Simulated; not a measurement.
# Structure of ScAg₂

ScAg₂ in the tetragonal space group I4/mmm; a = 3.566 Å and c = 8.975 Å. This is the relaxed structure, by PBE.

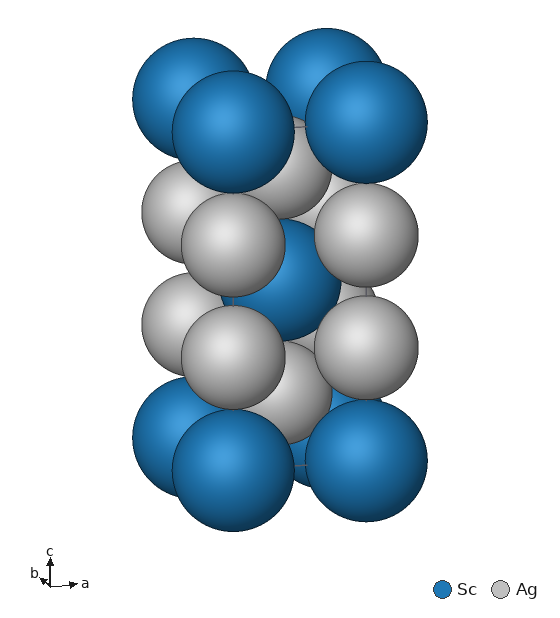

Balls are drawn so that nearest neighbours touch.

Each Sc has ten Ag neighbours, 2.93–3.00 Å away. Around each Ag lie five Sc and five Ag, 2.93–3.00 Å away.

With 2 formula units in a cell of 114.1 Å³ the density is 7.59 g/cm³. Whether ScAg₂ takes this structure at room conditions isn't tested here.

Run time: 46 s on 1 thread of Intel Xeon 6975P-C (Granite Rapids), shared host (cell relaxation, PBE, ScAg2, 3 atoms, k-mesh 15×15×15, cutoff 420 eV).
